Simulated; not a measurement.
# Al₃Ru₂ in the zone of its parent lattice

Al₃Ru₂ (space group I4/mmm, No. 139); a = 3.078 Å and c = 14.286 Å. Its primitive cell is 5 times as large as that of a simpler lattice with one atom a cell, if the elements that take turns on its sites are counted as one. Each dot is a state; its area is the share of a small-cell state that it holds at that k. Calculated with the LDA functional (a plane-wave cutoff of 420 eV and 16 × 16 × 16 k-points). Zero is the Fermi level. Labels are those of the small cell's zone, taken as ideal and cubic; the true cell is far from cubic, so points that a cubic lattice makes alike can differ here.

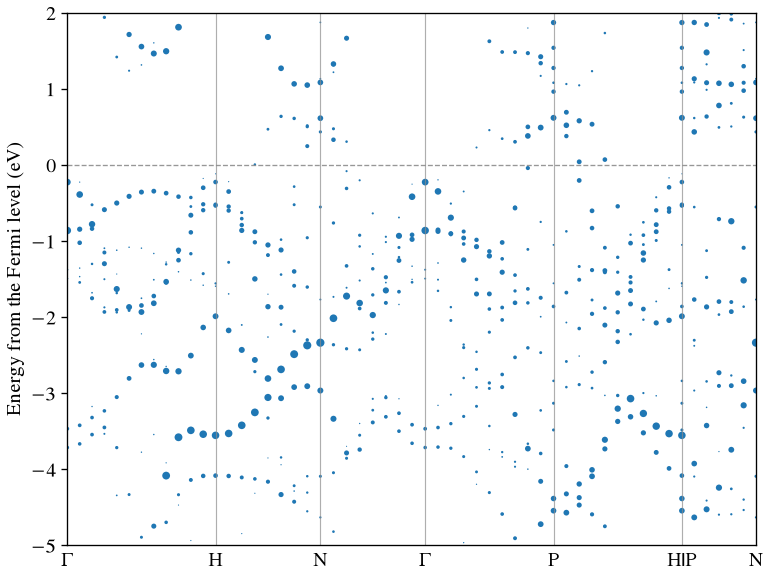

Between −5.0 eV and the Fermi level, 2 % of the weight lies in levels that hold at least 0.8 of a state (levels at one energy counted together), and 81 % in levels under half. Levels that share a state thus hold most of the filled weight in this range. Deeper bands aren't counted, and may be mixed less or more.

At this cell the functional itself gives a pressure of −6 GPa. Spin–orbit coupling is left out. The structure is taken as given: this run doesn't tell whether it is the form that the compound takes at room conditions.

The run (SCF, states at listed k-points, bands and DOS, LDA, Al3Ru2, 5 atoms, k-mesh 16×16×16, cutoff 420 eV, dense mesh 22×22×22) took 21 s on 4 threads of Arm Neoverse V2, shared host.
